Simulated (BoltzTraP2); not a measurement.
# TlCl: S against the chemical potential

TlCl (space group Pm3̄m, No. 221), a = 3.694 Å. Bands from the unnamed code with PBE and spin–orbit coupling, interpolated and summed by BoltzTraP2 with a constant relaxation time.

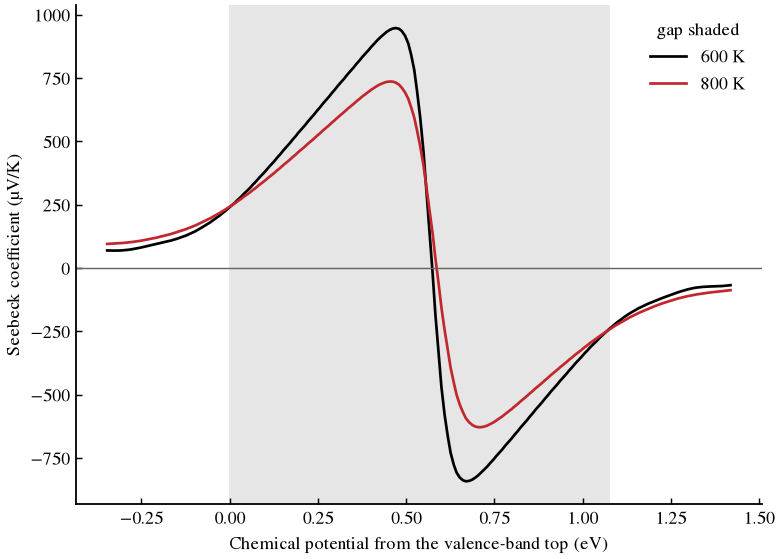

At 600 K S reaches 947 µV/K on the hole side of the gap and −842 µV/K on the electron side. It passes through zero at 0.57 eV, where the parts of holes and electrons cancel, close to the middle of the gap. The rule of Goldsmid and Sharp, E_g ≈ 2e|S|T at the largest |S|, gives 1.14 eV; the gap of these bands is 1.07 eV. PBE tends to make gaps too small, and the peaks with them.

Values given without a source come from calculations.

Wall times in the study that this comes from, which may hold more runs than are used here (PBE, spin-orbit, TlCl, 2 atoms), all on 2 threads of Arm Neoverse V1, shared host:

| program | run | k-mesh | cutoff | dense mesh | wall time |
| --- | --- | --- | --- | --- | --- |
| unnamed code | SCF | 8×8×8 | 420 eV | – | 6.5 s |
| unnamed code | SCF, dense-mesh levels and bands, from a saved state | 8×8×8 | 420 eV | 16×16×16 | 42 s |
| BoltzTraP2 | BoltzTraP2 interpolation and integration | – | – | 16×16×16 | 6.2 s |
